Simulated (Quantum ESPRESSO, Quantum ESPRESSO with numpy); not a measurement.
**What limits the mobility in Rb2Te**

Wanted: Fröhlich constants, polaron energies and a first estimate of mobilities in Rb2Te. The cell was relaxed beforehand at this level; its volume lies 10.2 % under that of the starting entry.

Main program and level: Quantum ESPRESSO 7.5; DFT LDA, scalar-relativistic, plane waves, GBRV ultrasoft pseudopotentials.

## 1. The structure

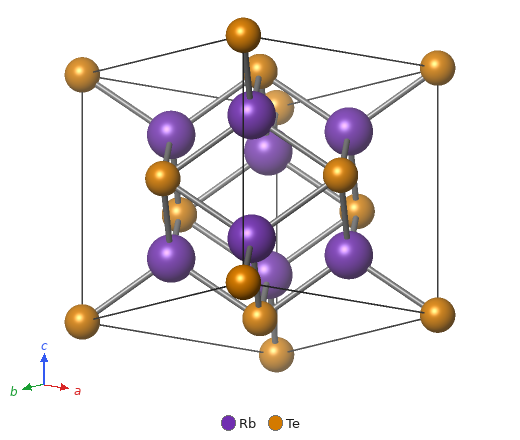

The cell as given, from a free direction (rubidium purple, tellurium orange). This picture shows the conventional cell, with its axes. Some periodic images of atoms are drawn too.

## 2. Ground state

The self-consistent density of the unstrained cell, on which its band runs build.

File scf.in:

```
 &control
    calculation='scf',
    prefix='x',
    outdir='./tmp',
    pseudo_dir='./pseudo',
    tprnfor=.true.,
    tstress=.true.,
 /
 &system
    ibrav=0,
    nat=3,
    ntyp=2,
    ecutwfc=40.0,
    ecutrho=240.0,
    occupations='fixed',
    nbnd=14,
 /
 &electrons
    conv_thr=1.0d-12,
    mixing_beta=0.7,
    electron_maxstep=100,
 /
ATOMIC_SPECIES
 Rb     85.4678  Rb.upf
 Te    127.6000  Te.upf
CELL_PARAMETERS angstrom
     0.000000000    4.130512670    4.130512670
     4.130512670    0.000000000    4.130512670
     4.130512670    4.130512670    0.000000000
ATOMIC_POSITIONS crystal
 Rb     0.250000000   0.250000000   0.250000000
 Rb     0.750000000   0.750000000   0.750000000
 Te     0.000000000   0.000000000   0.000000000
K_POINTS automatic
 6 6 6 0 0 0
```

On the command line:

```bash
$ OMP_NUM_THREADS=1 mpirun -n 4 pw.x -nk 4 -in scf.in > scf.out
```

The log of the run:

```text
Program PWSCF v.7.5

     This program is part of the open-source Quantum ESPRESSO suite
     for quantum simulation of materials; please cite
         "P. Giannozzi et al., J. Phys.:Condens. Matter 21 395502 (2009);
         "P. Giannozzi et al., J. Phys.:Condens. Matter 29 465901 (2017);
         "P. Giannozzi et al., J. Chem. Phys. 152 154105 (2020);
     in publications or presentations arising from this work. More details at

     Message from routine setup:
[...]
Total force =     0.000000     Total SCF correction =     0.000000

     Computing stress (Cartesian axis) and pressure

     negative rho (up, down):  1.261E-01 0.000E+00
          total   stress  (Ry/bohr**3)                   (kbar)     P=       -0.00
[...]
0.00000000  -0.00000003  -0.00000000            0.00       -0.00       -0.00
  -0.00000000  -0.00000000  -0.00000003           -0.00       -0.00       -0.00

     Writing all to output data dir ./tmp/x.save/ :
     XML data file, charge density, pseudopotentials, collected wavefunctions

   JOB DONE.
[key lines of the parts left out:]
!    total energy              =    -133.29194448 Ry
convergence has been achieved in  12 iterations
```

It took 9.4 s on 4 MPI ranks of Intel Xeon Platinum 8488C (Sapphire Rapids), shared host; peak memory 0.16 GiB; 36 s of CPU time.

Numbers from this step:

- free energy: -1813.5293 eV
- energy per atom: -604.5098 eV
- volume per atom: 46.98 Å³
- pressure: 0 GPa
- gap on the ground-state mesh: 1.808 eV

At this level the gap is 1.81 eV on the k-mesh of the self-consistent run, which can miss the band edges.

## 3. Curvature at the band edges

Central differences along 13 directions give the curvature at each extremum. Two step lengths are used, which the caption names.

File bands.in:

```
 &control
  verbosity = 'high'
    calculation='bands',
    prefix='x',
    outdir='./tmp',
    pseudo_dir='./pseudo',
 /
 &system
  nbnd = 21
    ibrav=0,
    nat=3,
    ntyp=2,
    ecutwfc=40.0,
    ecutrho=240.0,
    occupations='fixed',
 /
 &electrons
  diago_full_acc = .true.
  diago_thr_init = 1.0d-9
    conv_thr=1.0d-12,
    mixing_beta=0.7,
    electron_maxstep=100,
 /
ATOMIC_SPECIES
 Rb     85.4678  Rb.upf
 Te    127.6000  Te.upf
CELL_PARAMETERS angstrom
     0.000000000    4.130512670    4.130512670
     4.130512670    0.000000000    4.130512670
     4.130512670    4.130512670    0.000000000
ATOMIC_POSITIONS crystal
 Rb     0.250000000   0.250000000   0.250000000
 Rb     0.750000000   0.750000000   0.750000000
 Te     0.000000000   0.000000000   0.000000000
K_POINTS crystal
 159
   0.000000000  0.000000000  0.000000000 1
   0.000000000  0.005259132  0.005259132 1
   0.005259132  0.000000000  0.005259132 1
   0.005259132  0.005259132  0.000000000 1
   0.003718768  0.003718768  0.007437536 1
  -0.003718768  0.003718768  0.000000000 1
   0.003718768  0.007437536  0.003718768 1
  -0.003718768  0.000000000  0.003718768 1
      [... 151 more points cut here ...]
```

On the command line:

```bash
$ OMP_NUM_THREADS=1 mpirun -n 4 pw.x -nk 4 -in bands.in > bands.out
```

The log of the run:

```text
[banner, memory and clock lines left out]
Program PWSCF v.7.5

     Atomic positions and unit cell read from directory:
     ./tmp/x.save/

     Message from routine setup:
     using ibrav=0 with symmetry is DISCOURAGED, use correct ibrav instead

     G-vector sticks info

     bravais-lattice index     =            0
     lattice parameter (alat)  =      11.0387  a.u.
     unit-cell volume          =     951.1269 (a.u.)^3
     number of atoms/cell      =            3
     number of atomic types    =            2
     number of electrons       =        24.00
[...]
9.1488   9.1488   9.5582   9.5600   9.5600

          k =-0.0000 0.0074 0.0000 (  4015 PWs)   bands (ev):

[...]
9.1488   9.1488   9.5582   9.5600   9.5600

          k =-0.0000-0.0000 0.0074 (  4015 PWs)   bands (ev):

[...]
9.1488   9.1488   9.5582   9.5600   9.5600

     [... levels at further points cut ...]
          k =-0.6642-0.0429-0.0429 (  4071 PWs)   bands (ev):

   -23.5728 -23.5535  -8.1395  -7.9043  -7.9031  -7.5461  -7.5451  -7.5118
    -5.7280   1.7178   2.6213   2.6368   5.4578   6.5488   7.9001   8.3474
     8.8422   8.9421   9.4005   9.4234   9.5932

     XML data file, pseudopotentials, collected wavefunctions
```

Elapsed: 34 s, on 4 MPI ranks; peak memory 0.11 GiB.

Numbers from this step:

| Item | Value |
| --- | --- |
| gap | 1.808 eV |
| least direct gap at the extrema | 2.128 eV |

Principal masses from central differences at 0.008 and 0.03 1/Å; none where several bands meet, where no mass tensor could be fitted or where the gap at the point is too small for a parabola; 0.04 and 0.08 1/Å away from Γ, extrapolated to zero step, since the plane-wave count jumps with k. Band extrema:

| band | point | k1 | k2 | k3 | valleys in the zone | degeneracy | E - E_VBM (eV) | direct gap there (eV) | m1 (m_e) | m2 (m_e) | m3 (m_e) | DOS mass of one valley (m_e) | conductivity mass (m_e) | non-parabolicity (1/eV) |
| --- | --- | --- | --- | --- | --- | --- | --- | --- | --- | --- | --- | --- | --- | --- |
| conduction | Γ | 0 | 0 | 0 | 1 | 1 | 1.808 | 2.128 | 0.277 | 0.277 | 0.277 | 0.277 | 0.277 | - |
| conduction | X | 0 | 0.5 | 0.5 | 3 | 1 | 2.792 | 2.792 | 0.621 | 1.54 | 1.54 | 1.14 | 1.03 | - |
| valence | X | 0 | 0.5 | 0.5 | 3 | 2 | 0 | 2.792 | - | - | - | - | - | - |

The refined gap is 1.808 eV, within a few meV of the value on the ground-state mesh. Spin–orbit coupling is left out, and with these heavy atoms it can move the edges and change the masses.

## 4. Deformation potentials

Levels of different cells share no zero. Differences between bands need none; single edges are taken against the potential at the nuclei and a deep semicore band.

This step: DFT LDA, scalar-relativistic, plane waves, GBRV ultrasoft pseudopotentials (Quantum ESPRESSO with numpy post-processing).

This step gave:

```
bulk modulus                            : 15.2 GPa
conduction volume potential             : -0.288 eV, from the deepest semicore band
valence volume potential                : 1.187 eV, from the deepest semicore band
C11                                     : 23.4 GPa
C12                                     : 11 GPa
C44                                     : 5.6 GPa
effective acoustic potentials           : 0.29 eV, electrons, as the scattering model takes them: the volume part, with a shear part where a uniaxial potential or b and d were obtained; below cubic symmetry the r.m.s. over the strain directions that were run, each counted once
volume deformation potential of the gap : -1.475 eV, dE_gap/dlnV
pressure coefficient of the gap         : 97 meV/GPa
```

Central differences at +-0.01; hydro per unit volume strain; trig: xy = yz = xz; mean over a degenerate set; potential at the nuclei: smooth potential under a Gaussian of 0.2 Å, mean over atoms; neither reference gives absolute potentials. Deformation, by row:

| strain | band | point | kx (Å⁻¹) | ky (Å⁻¹) | kz (Å⁻¹) | dE/d(strain), from the electrostatic potential at the nuclei (eV) | the same from the deepest semicore band (eV) | lowest branch less the mean (eV) | highest branch less the mean (eV) |
| --- | --- | --- | --- | --- | --- | --- | --- | --- | --- |
| hydro | conduction | Γ | 0 | 0 | 0 | -0.339 | -0.288 | - | - |
| hydro | valence | X | -0.761 | 0 | 0 | 1.136 | 1.187 | 0 | 0 |
| zz | conduction | Γ | 0 | 0 | 0 | -0.339 | -0.289 | - | - |
| zz | valence | X | -0.761 | 0 | 0 | 0.754 | 0.805 | -0.366 | 0.366 |
| zz | valence | X | 0 | 0 | -0.761 | 1.904 | 1.954 | 0 | 0 |
| trig | conduction | Γ | 0 | 0 | 0 | -0.01 | -0.014 | - | - |
| trig | valence | X | -0.761 | 0 | 0 | -0.004 | -0.008 | -1.548 | 1.548 |

One per cent more volume, by uniform scaling, moves the gap of 1.81 eV by -15 meV.

## 5. Zone-centre phonons and dielectric response

The response to fields and displacements at Γ gives ε∞, the Born charges and the optical modes.

This step: DFT LDA, scalar-relativistic, plane waves, GBRV ultrasoft pseudopotentials (Quantum ESPRESSO 7.5).

File ph.in:

```
phonons
 &inputph
    prefix='x',
    outdir='./tmp',
    fildyn='g.dyn',
    tr2_ph=1.0d-16,
    epsil=.true.,
 /
0.000000000 0.000000000 0.000000000
```

scf.in is that of step 2.

On the command line:

```bash
$ OMP_NUM_THREADS=1 mpirun -n 4 ph.x -nk 4 -in ph.in > ph.out
```

The log of the run:

```text
[banner, memory and clock lines left out]
Program PHONON v.7.5

     ./tmp/x.save/

     IMPORTANT: XC functional enforced from input :
     Exchange-correlation= PZ
                           (   1   1   0   0   0   0   0)
     Any further DFT definition will be discarded
     Please, verify this is what you really want

     G-vector sticks info

     negative rho (up, down):  1.261E-01 0.000E+00
     Reading collected, re-writing distributed wavefunctions in ./tmp/

     Number and degeneracy of irreps per q-point
       N         xq(1)         xq(2)         xq(3)   N irreps
[...]
freq (    1) =      -0.181979 [THz] =      -6.070167 [cm-1]
     freq (    2) =      -0.181979 [THz] =      -6.070167 [cm-1]
     freq (    3) =      -0.181979 [THz] =      -6.070167 [cm-1]
[...]
freq (    8) =       2.723908 [THz] =      90.859777 [cm-1]
     freq (    9) =       2.723908 [THz] =      90.859777 [cm-1]
 **************************************************************************

     Mode symmetry, O_h (m-3m)  point group:

     freq (   1-   3) =         -6.1  [cm-1]   --> T_1u G_15  G_4- I
     freq (   4-   6) =         75.8  [cm-1]   --> T_2g G_25' G_5+ R
     freq (   7-   9) =         90.9  [cm-1]   --> T_1u G_15  G_4- I
```

The job ended after 2.5 min (4 MPI ranks; peak memory 0.22 GiB; 10 min of CPU time).

ε∞:

```
3.62 0.00 0.00
0.00 3.62 0.00
0.00 0.00 3.62
```

Born charge (rows field, columns displacement), before the sum rule (e), principal values of the symmetric part by kind of site:

| atom | atoms with these values | low | middle | high | mean |
| --- | --- | --- | --- | --- | --- |
| Rb1 | 2 | 0.94 | 0.94 | 0.94 | 0.94 |
| Te3 | 1 | -1.88 | -1.88 | -1.88 | -1.88 |

In full for Rb1:

```
0.94 0.00 0.00
0.00 0.94 0.00
0.00 0.00 0.94
```

Normalised displacements of the dynamical-matrix file; no sum rule. The modes at Γ (shares of kinetic energy by element, %) (negative means imaginary):

| mode | frequency (cm⁻¹) | symmetry | Rb % | Te % |
| --- | --- | --- | --- | --- |
| 1 | -6.1 | T_1u G_15 G_4- I | 57 | 43 |
| 2 | -6.1 | T_1u G_15 G_4- I | 57 | 43 |
| 3 | -6.1 | T_1u G_15 G_4- I | 57 | 43 |
| 4 | 75.8 | T_2g G_25' G_5+ R | 100 | 0 |
| 5 | 75.8 | T_2g G_25' G_5+ R | 100 | 0 |
| 6 | 75.8 | T_2g G_25' G_5+ R | 100 | 0 |
| 7 | 90.9 | T_1u G_15 G_4- I | 43 | 57 |
| 8 | 90.9 | T_1u G_15 G_4- I | 43 | 57 |
| 9 | 90.9 | T_1u G_15 G_4- I | 43 | 57 |

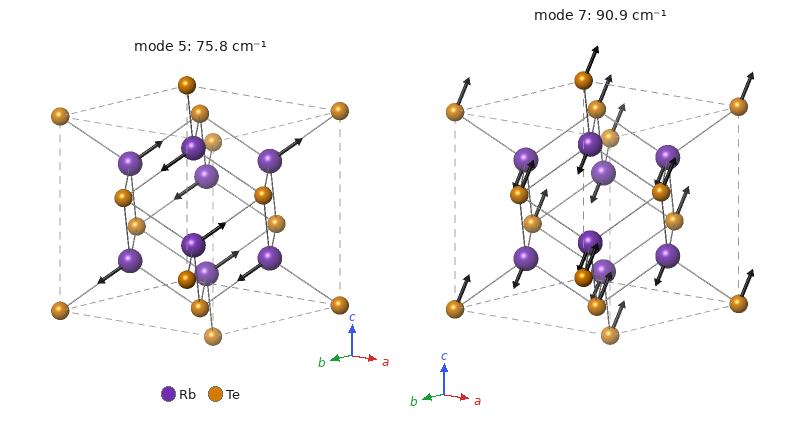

Displacement patterns of modes 5 and 7 at Γ; arrows are exaggerated. Some periodic images of atoms are drawn too.

## 6. Modes, infrared intensities and the static constant

The dynamical matrix is diagonalised with the sum rule, and the modes' dipoles give the ionic part of the static constant.

File dynmat.in:

```
 &input
    fildyn='g.dyn',
    asr='simple',
    fileig='dynmat.eig',
    lperm=.true.,
 /
```

On the command line:

```bash
$ dynmat.x -in dynmat.in > dynmat.out
```

The log of the run:

```text
[banner, memory and clock lines left out]
Program DYNMAT v.7.5

     Reading Dynamical Matrix from file g.dyn
     ...Force constants read
     ...epsilon and Z* read
     A direction for q was not specified:TO-LO splitting will be absent

     Polarizability (A^3 units)
     multiply by 0.533676 for Clausius-Mossotti correction
        29.401090   -0.000000   -0.000000
        -0.000000   29.401090   -0.000000
        -0.000000   -0.000000   29.401090

     IR activities are in (D/A)^2/amu units

# mode   [cm-1]    [THz]      IR
    1     -0.00   -0.0000    0.0000
[...]
... with zone-center polar mode contributions
[...]
0.000000    5.668959   -0.000000
         0.000000   -0.000000    5.668959

0    -0.509386   0.000000   )
 (  0.000020   0.000000     0.063716   0.000000    -0.509386   0.000000   )
 ( -0.000027   0.000000    -0.085356   0.000000     0.682384   0.000000   )
     freq (    9) =       2.729178 [THz] =      91.035587 [cm-1]
 (  0.004351   0.000000    -0.509367   0.000000    -0.063714   0.000000   )
 (  0.004351   0.000000    -0.509367   0.000000    -0.063714   0.000000   )
 ( -0.005828   0.000000     0.682359   0.000000     0.085352   0.000000   )
 **************************************************************************
```

Run time: 0.67 s. Hardware: 1 thread; peak memory 0.16 GiB.

Unit eigenvectors of the mass-weighted matrix after the sum rule; no LO-TO term. The modes at Γ (shares of kinetic energy by element, %):

| mode | frequency (cm⁻¹) | symmetry | Rb % | Te % |
| --- | --- | --- | --- | --- |
| 1 | 0.0 | T_1u G_15 G_4- I | 57 | 43 |
| 2 | 0.0 | T_1u G_15 G_4- I | 57 | 43 |
| 3 | 0.0 | T_1u G_15 G_4- I | 57 | 43 |
| 4 | 76.1 | T_2g G_25' G_5+ R | 100 | 0 |
| 5 | 76.1 | T_2g G_25' G_5+ R | 100 | 0 |
| 6 | 76.1 | T_2g G_25' G_5+ R | 100 | 0 |
| 7 | 91.0 | T_1u G_15 G_4- I | 43 | 57 |
| 8 | 91.0 | T_1u G_15 G_4- I | 43 | 57 |
| 9 | 91.0 | T_1u G_15 G_4- I | 43 | 57 |

Each mode apart, no LO-TO term. Lines of the infrared spectrum (strongest = 100):

| position (cm⁻¹) | lines merged | label | IR intensity, relative |
| --- | --- | --- | --- |
| 76 | 3 | T_2g G_25' G_5+ R | 0.0 |
| 91 | 3 | T_1u G_15 G_4- I | 100 |

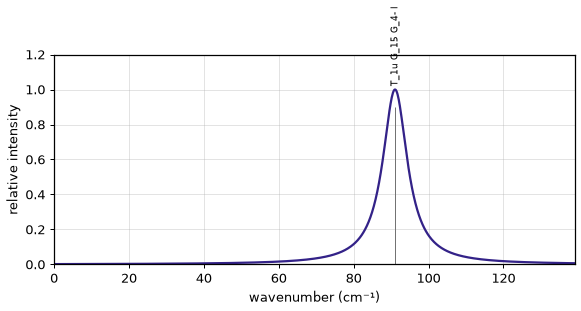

The infrared spectrum, broadened with Lorentzians of width 8 cm⁻¹; bars mark the lines.

ε₀ (ions relaxed, fixed cell):

```
5.67 0.00 0.00
0.00 5.67 0.00
0.00 0.00 5.67
```

## 7. Zone-centre modes with the field of longitudinal waves

File dynmat.in:

```
 &input
    fildyn='g.dyn',
    asr='simple',
    fileig='dynmat.eig',
    q(1)=1.0,
    q(2)=0.0,
    q(3)=0.0,
 /
```

On the command line:

```bash
$ dynmat.x -in dynmat.in > dynmat.out
```

The log of the run:

```text
[banner, memory and clock lines left out]
Program DYNMAT v.7.5

     Reading Dynamical Matrix from file g.dyn
     ...Force constants read
     ...epsilon and Z* read

     Polarizability (A^3 units)
     multiply by 0.533676 for Clausius-Mossotti correction
        29.401090   -0.000000   -0.000000
        -0.000000   29.401090   -0.000000
        -0.000000   -0.000000   29.401090

     IR activities are in (D/A)^2/amu units

# mode   [cm-1]    [THz]      IR
    1     -0.00   -0.0000    0.0000
    2     -0.00   -0.0000    0.0000
    3      0.00    0.0000    0.0000
[...]
freq (    7) =       2.729178 [THz] =      91.035587 [cm-1]
 ( -0.000000   0.000000     0.291400   0.000000    -0.422634   0.000000   )
 ( -0.000000   0.000000     0.291400   0.000000    -0.422634   0.000000   )
 (  0.000000   0.000000    -0.390366   0.000000     0.566169   0.000000   )
     freq (    8) =       2.729178 [THz] =      91.035587 [cm-1]
[...]
freq (    9) =       3.414648 [THz] =     113.900405 [cm-1]
[...]
(  0.513355   0.000000     0.000000   0.000000    -0.000000   0.000000   )
 ( -0.687701   0.000000     0.000000   0.000000    -0.000000   0.000000   )
 **************************************************************************
```

It took 0.67 s on 1 thread; peak memory 0.16 GiB.

## 8. Polaron and mobility models

The masses and dielectric data now enter closed formulas: Feynman's polaron for polar coupling.

This step: DFT LDA, scalar-relativistic, plane waves, GBRV ultrasoft pseudopotentials (Quantum ESPRESSO with numpy post-processing).

This step gave:

- electron hydrogenic level: 117 meV, effective-mass donor or acceptor, conductivity mass and static constant
- electron bohr radius: 10.8 Å

Isotropic Froehlich model, one effective LO mode; binding, v, w, mass and radius near 0 K, while the mobility takes v and w at 300 K. Polarons, by row:

| carrier | Froehlich alpha | alpha hw (meV) | Feynman binding energy (meV) | v | w | model mass v²/w² (band masses) | radius (Å) | Hellwarth mobility at 300 K (cm²/Vs) |
| --- | --- | --- | --- | --- | --- | --- | --- | --- |
| electron | 1.63 | 23 | 23.6 | 3.14 | 2.73 | 1.33 | 61.3 | 77.8 |
| hole | 7 | 98.9 | 116 | 5.91 | 1.56 | 14.4 | 5.36 | 0.345 |

Polar modes alone. Table of electron mobility, Hellwarth polaron by temperature:

| temperature (K) | electron mobility, Hellwarth polaron (cm²/Vs) |
| --- | --- |
| 100 | 182 |
| 150 | 122 |
| 200 | 99 |
| 300 | 77.8 |
| 400 | 67.1 |
| 500 | 60.2 |
| 700 | 51.5 |

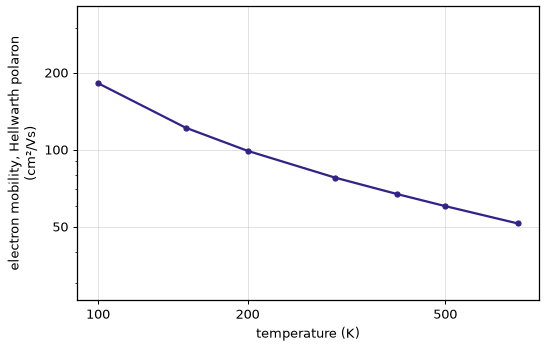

Electron mobility, Hellwarth polaron against temperature.

Polar modes alone. Table of hole mobility, Hellwarth polaron by temperature:

| temperature (K) | hole mobility, Hellwarth polaron (cm²/Vs) |
| --- | --- |
| 100 | 0.481 |
| 150 | 0.359 |
| 200 | 0.342 |
| 300 | 0.345 |
| 400 | 0.348 |
| 500 | 0.348 |
| 700 | 0.341 |

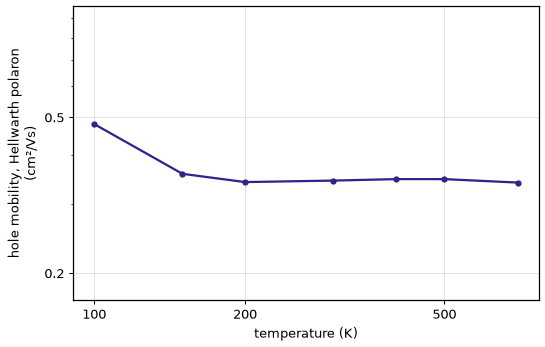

Hole mobility, Hellwarth polaron against temperature.

Formulas: α = (e²/4πε₀ħ)(1/ε∞ − 1/ε₀)√(m/2ħω) with the density-of-states mass of one valley; Feynman's variational v and w at temperature (Ōsaka), with Hellwarth's mobility on the conductivity mass; acoustic rate ∝ D² kT g(E)/C; Brooks–Herring impurities; elastic rates added at each energy, and the polar term solved with its in-scattering on Rode's ladder of energies E ± ħω; hydrogenic level 13.6 eV · m/ε₀² on the conductivity mass.

The models took:

| Property | Result |
| --- | --- |
| masses from | DFT LDA, scalar-relativistic, plane waves, GBRV ultrasoft pseudopotentials  |
| coupling from | DFT LDA, scalar-relativistic, plane waves, GBRV ultrasoft pseudopotentials  |
| ε∞ | 3.621  |
| ε static | 5.669  |
| LO energy | 14.12 meV, effective (Hellwarth-Biaggio B) |
| longitudinal modulus | 23 GPa |
| potential reference | deepest semicore band  |
| electron DOS mass | 0.277 m_e, one valley and band |
| electron conductivity mass | 0.277 m_e |
| electron valleys or bands | 1  |
| hole DOS mass | 5.12 m_e, one valley and band |
| hole conductivity mass | 5.3 m_e |
| hole valleys or bands | 6  |

## 9. Summary of results

| Property | Result |
| --- | --- |
| electron polaron | α = 1.63, binding 23.6 meV, Hellwarth mobility (polar modes) 77.8 cm²/Vs at 300 K |
| hole polaron | α = 7, binding 116 meV, Hellwarth mobility (polar modes) 0.345 cm²/Vs at 300 K |
| electron hydrogenic level | 117 meV, effective-mass donor or acceptor, conductivity mass and static constant |
| electron bohr radius | 10.8 Å |

In words: The electron couples with intermediate strength, and forms a large polaron of raised mass. The hole couples strongly (α over 6): the continuum model fails near the lattice spacing, and a small polaron is likely. No relaxation-time mobility is given for the electron: the acoustic potential that the model takes is near zero in the volume part and holds no shear part. No relaxation-time mobility is given for the hole: its polar coupling is too strong for a scattering picture. The continuum model cannot tell whether a carrier traps itself on a few atoms, as holes do in many halides and oxides. These are closed-form models on parabolic, isotropic bands, good for trends. They leave out intervalley, optical deformation and piezoelectric scattering, so where polar coupling is weak the mobilities can be several times too high, for holes up to ten times. Semilocal functionals usually give gaps that are too small, and light masses that are too light along with them. Spin–orbit coupling is left out, which can shift and split bands of the heavier elements.

[Launcher and loader lines and one remark on files are left out of these logs.]

[Logs are printed without paths, hosts, clocks, repeated set-up lines and the standing remarks that a program may print on its own settings, such as how far it seeks lower states.]

[Hosts, paths, dates, database ids (printed as entryN), source tags and the programs' standing remarks are cut or masked in the printed files.]
